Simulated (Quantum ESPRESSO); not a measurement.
# How the atoms sit in Zr₂Ir

Zr₂Ir in the tetragonal space group I4/mcm, with a = 6.456 Å and c = 5.655 Å. Cell and atoms were relaxed with PBEsol in Quantum ESPRESSO.

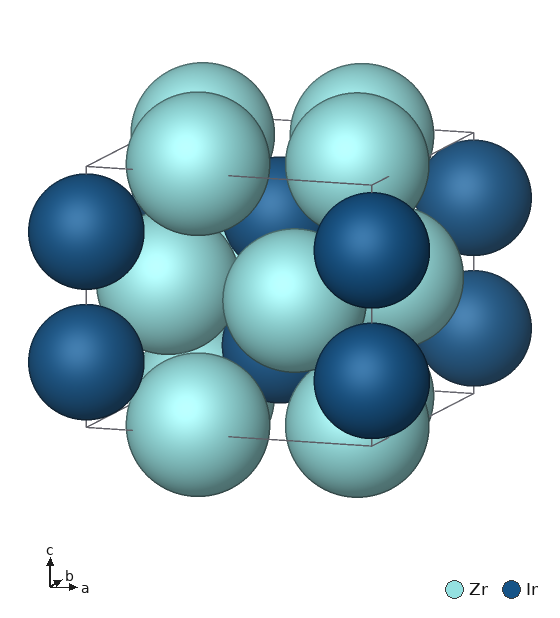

Balls are drawn so that nearest neighbours touch.

Around each Zr lie 11 Zr and four Ir, 2.78–3.57 Å away. Each Ir has eight Zr neighbours, 2.78 Å away, at the corners of a square antiprism.

With 4 formula units in a cell of 235.7 Å³ the density is 10.56 g/cm³.

Measured cost: 4.9 min on 4 MPI ranks of Intel Xeon Platinum 8375C at 2.90GHz (Ice Lake), shared host (Quantum ESPRESSO's pw.x, cell relaxation, PBEsol, Zr2Ir, 6 atoms, k-mesh 6×6×6, cutoff 612.3 eV).

[This study's Quantum ESPRESSO runs used version 7.5.]
